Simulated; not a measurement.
KNiF3, space group Pm-3m: site moment.

Computed with an electronic-structure code: PBEsol with U = 6 eV on Ni d; plane-wave spin-polarised DFT, collinear, default PAW files, self-consistent single point. Settings: cutoff 420 eV, 8×4×8 k-mesh, Fermi-Dirac occupations, smearing width 0.05 eV, search for lower states off, initial order antiferro q=(0,1/2,1/2) +-, supercell matrix ([1, 0, 0], [0, 2, 0], [0, 1, 1]), start orbitals matrices of the lowest run so far, PAW set soft 2, starting moments 0 0 2 -2 0 0 0 0 0 0 μB. Functional: PBEsol with U = 6 eV on Ni d. The state is antiferromagnetic and need not be the lowest. The cell is a computed entry of a database, at its computed volume; whether it is the phase that this substance takes at low temperature was not checked, so the results belong to this structure alone. The program's own search for lower states was off in the run that this rests on.

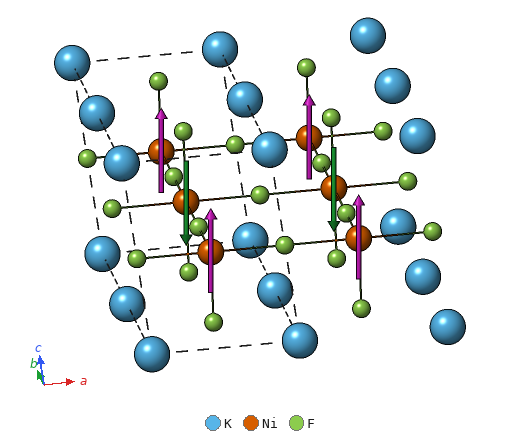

Site moment as arrows, the longest 1.73 μB. Up and down stand for the sign. Arrows give size and sign along the axis of quantisation, drawn up and down the page. The two directions have two colours. 2×1×1 cells are drawn. Some periodic images of atoms are drawn too.

Question: Describe the result.

Opposed moments of equal size cancel, so the cell has no net moment. Symmetry leaves 4 kinds of site among the 10 atoms, and equivalent atoms carry values of equal size. Of the site moment by atom, the largest in size is 1.73 μB, on Ni3.

Site moment by atom:

| atom | site moment (μB) |
| --- | --- |
| K1 | 0.00 |
| K2 | 0.00 |
| Ni3 | 1.73 |
| Ni4 | -1.73 |
| F5 | 0.05 |
| F6 | -0.05 |
| F7 | 0.00 |
| F8 | 0.00 |
| F9 | 0.00 |
| F10 | 0.00 |

Cost of the run (SCF, PBEsol+U, spin-polarised, KNiF3, 10 atoms, k-mesh 8×4×8, cutoff 420 eV): 8.8 s of wall time on 4 threads of Arm Neoverse V2, shared host.

[Hosts, paths, dates, database ids (printed as entryN), source tags and the programs' standing remarks are cut or masked in the printed files.]

[Where a cell is said to come from a database of computed structures, the database is the Materials Project.]
